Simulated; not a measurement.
**Single-point calculation, with input and output: ZrH$_{3}$**

ZrH$_{3}$ (4 atoms in the cell), computed with DFT r2SCAN, scalar-relativistic, plane waves, PAW, no spin polarisation.

The structure derives from a Materials Project entry.

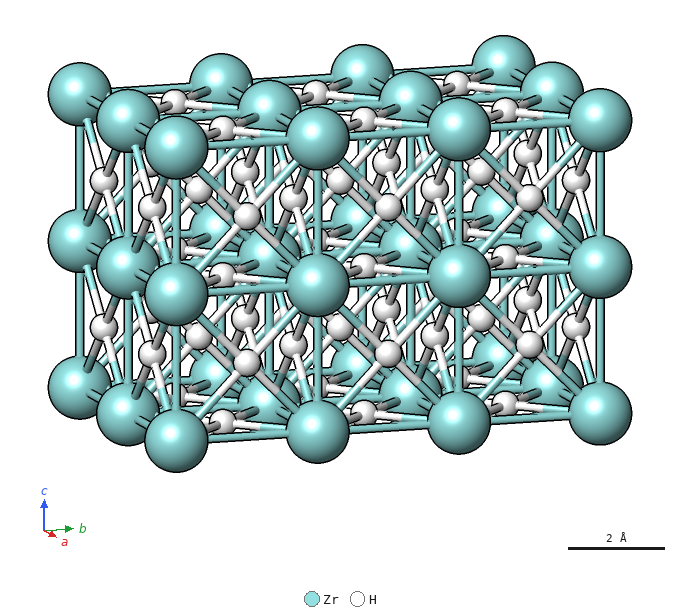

Fig. 1: The structure as given in the input (ball-and-stick view of the cell of the calculation, repeated 2 × 3 × 2, seen slightly off an axis).

## Input
```yaml
crystal:
  lattice:
    - [3.126038, 0.0, 0.0]
    - [0.0, 3.126038, 0.0]
    - [0.0, 0.0, 3.126038]
  atoms:
    - { symbol: Zr, position: [0.0, 0.0, 0.0] }
    - { symbol: H, position: [0.0, 0.5, 0.5] }
    - { symbol: H, position: [0.5, 0.0, 0.5] }
    - { symbol: H, position: [0.5, 0.5, 0.0] }
basis:
  ecutwfc: 500
kpoints:
  mp_grid: { grid: [6, 6, 6] }
hamiltonian:
  xc: r2scan
scf:
  occupations: { method: gaussian, width: 0.1 }
output:
  forces: true
  stress: true
  eigenvalues: true
```

Command:
```bash
dft run input.yaml --threads 1 --pin off --max-ram 2560MiB --backend cpu --events-out ev --progress --plain --runs-dir out
```

## Log
```
Engine: dft, aarch64-unknown-linux-gnu
Pseudopotentials: kind: paw
Pseudopotential: Zr, paw, valence charge 12, recommended cutoff 500 eV (meta_gga), Zr.paw
Pseudopotential: H, paw, valence charge 1, recommended cutoff 500 eV (meta_gga), H.paw
Functional definition: r2SCAN
  parameter k0 = 0.174
  parameter k1 = 0.065
  parameter a1 = 4.9479
  exchange = r2scan_x(k0 = k0, k1 = k1, a1 = a1)
  correlation = r2scan_c
Crystal: 4 atoms, lattice volume = 30.548 Å³
Basis set: ecut = 500 eV, 751 PW (Γ), exchange–correlation on 96×96×96 points (64 copies of the dense FFT grid, shifted against one another)
Bands: 12, of which v1, the nominal top of the filled ones, is band 8 counted from 1 (7 counted from 0)
Symmetry: 48 space group operations
Space group: Pm-3m (ITA 221), of the structure as read, at distance tolerance 3.1e-5 Å
k-points: 20 of 216
Non-local potential: Zr, projectors of the file, l = 0: 3, l = 1: 2, l = 2: 2, l = 3: 2
Non-local potential: H, projectors of the file, l = 0: 2, l = 1: 1
PAW form: soft (Blöchl's): semilocal exchange-correlation on the pseudo side does not see the compensation charge
PAW frozen core: Zr, regenerated for the run's functional (the file was generated under x = pbe(κ = 0.804, μ = 0.2195149727645171), c = pbe(β = 0.06672455060314922))
PAW one-centre angular grid: Zr, 590 points (default); XC on 160 Gauss nodes
PAW one-centre angular grid: H, 302 points (default); XC on 160 Gauss nodes
Initial density: superposition of atomic densities (neutral atoms: chi_scale 0, normalization atom), corrected by the library's trained network
Initial wavefunctions: pseudopotential atomic-orbital guess
Functional: x = r2scan, c = r2scan; τ floored in thin density (d = 2e-4 eV/Å³)
SCF iter   1: F=—  HF=-4244.050130 eV  |F-HF|=—  |Δ(HF+E_count)|=         —  Δρ=9.63e-3  dr2=2.71e-2  dr2_τ=1.75e-2  ethr=1.77e-3  ⟨swp⟩=5.2  Hψ=1294  notcnv=0
preconditioner: auto → none  [insulator: Δε(μ)=0.222 eV  Ē_g=8.575 eV  σ=0.100 eV  W_gap=0.55  n_scr=6 (ndim 8)  ℏωp=17.8 eV  f_vac=0.000  D(μ)=3.34/eV (n_scr^D=32)  ε∞_Penn≈5.3]
SCF iter   2: F=—  HF=-4244.113899 eV  |F-HF|=—  |Δ(HF+E_count)|=   6.38e-2  Δρ=4.51e-3  dr2=2.79e-3  dr2_τ=9.12e-4  ethr=1.80e-4  ⟨swp⟩=2.6  Hψ=604  notcnv=0  defer=9
SCF iter   3: F=—  HF=-4244.115539 eV  |F-HF|=—  |Δ(HF+E_count)|=   1.64e-3  Δρ=1.69e-3  dr2=3.63e-4  dr2_τ=2.62e-5  ethr=1.86e-5  ⟨swp⟩=2.0  Hψ=320  notcnv=0  defer=9
SCF iter   4: F=—  HF=-4244.115876 eV  |F-HF|=—  |Δ(HF+E_count)|=   3.37e-4  Δρ=1.75e-4  dr2=7.64e-6  dr2_τ=2.91e-7  ethr=2.42e-6  ⟨swp⟩=2.3  Hψ=322  notcnv=0  defer=9
SCF iter   5: F=—  HF=-4244.115880 eV  |F-HF|=—  |Δ(HF+E_count)|=   3.75e-6  Δρ=3.12e-5  dr2=1.31e-7  dr2_τ=2.17e-8  ethr=5.09e-8  ⟨swp⟩=2.6  Hψ=370  notcnv=0  defer=9
SCF iter   6: F=-4244.115880 eV  HF=-4244.115880 eV  |F-HF|=7.91e-10  |Δ(HF+E_count)|=   1.06e-7  Δρ=2.88e-6  dr2=7.70e-10  dr2_τ=4.48e-10  ethr=6.67e-10  ⟨swp⟩=6.7  Hψ=1157  notcnv=0
SCF 1 converged in 6 iterations: F = -4244.115880 eV  dr2 = 7.70e-10
  greatest PAW one-centre occupation: 0.989 electrons in one spin orbital (limit 2), on the Zr atom at site 0 (counted from 0), in its partial waves of l = 0
SCF converged after 6 iterations
Free energy (F): -4244.115880 eV
Harris-Foulkes:  -4244.115880 eV  (|F-HF|=7.91e-10)
Internal energy: -4244.099452 eV  (E = F + TS)
E sigma→0 (E₀):  -4244.107666 eV
Entropy (-TS):   -0.016428 eV (-4.107 meV/atom)
Fermi energy:    11.846612 eV
--- Per-component energies (eV) ---
  E_band       = -127.298006
  E_kinetic    = 375.158922
  E_local      = -694.152698  (includes V_loc(G=0)·N_el)
  E_nonlocal   = 82.787006
  E_hartree    = 214.124855
  E_xc         = -184.428270
  E_vxc        = -250.972076  (∫ρ·V_xc dr)
  E_paw        = -2972.158330  (= ΣΔE_a)
  E_vpaw       = -82.437414  (= ΣTr[D̂ρ^β])
  E_aug_tail   = -0.001553  (compensation charges beyond the density's cutoff)
  E_vtau       = 14.069952  (kinetic-family band-sum trace: ∫τ·v_τ [+ j·A + Jᵃ·Aᵃ] dr)
  E_ewald      = -1065.264644
  E_core_change = -0.164742  (= ΣΔE_core)
  E_smearing   = -0.016428  (= −TS)
  E_closure    = 0.000000  (closes the sum)
  Σ components = -4244.115880   (vs F -4244.115880, Δ=0.00e0)
--- Forces (eV/Å), atoms counted from 1 ---
  atom   1  Zr    -0.00000000     0.00000000    -0.00000000
  atom   2  H      0.00000000     0.00000000     0.00000000
  atom   3  H     -0.00000000    -0.00000000     0.00000000
  atom   4  H      0.00000000     0.00000000     0.00000000
  max |Σ_I F_I| component: 4.07e-31 eV/Å
--- Stress (GPa, compression-positive) ---
       -0.929735      -0.000000       0.000000
        0.000000      -0.929735       0.000000
        0.000000       0.000000      -0.929735
  P = ⅓ Tr σ = -0.9297 GPa (-9.297 kbar)
--- Band table (eV; the first three rows and the last of 20) ---
  k-point 0: bands = ["-39.2023", "-16.1998", "-16.1998", "-16.1998", "1.2395", "7.3816", "7.3816", "15.9320", "15.9320", "15.9320", "17.7804", "17.7804"]
  k-point 1: bands = ["-39.1840", "-16.4045", "-16.1833", "-16.1833", "1.7774", "7.4037", "7.7735", "14.9097", "14.9097", "15.9941", "16.3018", "16.8913"]
  k-point 2: bands = ["-39.1472", "-16.7942", "-16.1503", "-16.1503", "3.1747", "6.7263", "8.9177", "13.5709", "13.5709", "13.6035", "16.1221", "16.8821"]
  k-point 19: bands = ["-38.9917", "-16.7250", "-16.7250", "-16.7250", "5.7095", "5.7095", "5.7095", "16.0342", "17.5347", "17.5347", "18.2405", "18.2405"]
```

## Summary

| quantity | value |
| --- | --- |
| outcome | converged |
| space group (tolerance 0.01 Å) | Pm-3m (221) |
| electrons treated | 15 |
| free energy | −4244.1159 eV |
| Fermi energy | 11.847 eV |
| gap on the k-point mesh | none (metallic) |
| pressure | −0.93 GPa |
| largest force (length of the vector) | under 0.001 eV/Å |
| hardware | 1 thread of an Arm (aarch64) CPU, shared host |
| wall time | 2.2 s |
| peak memory | 0.32 GiB |
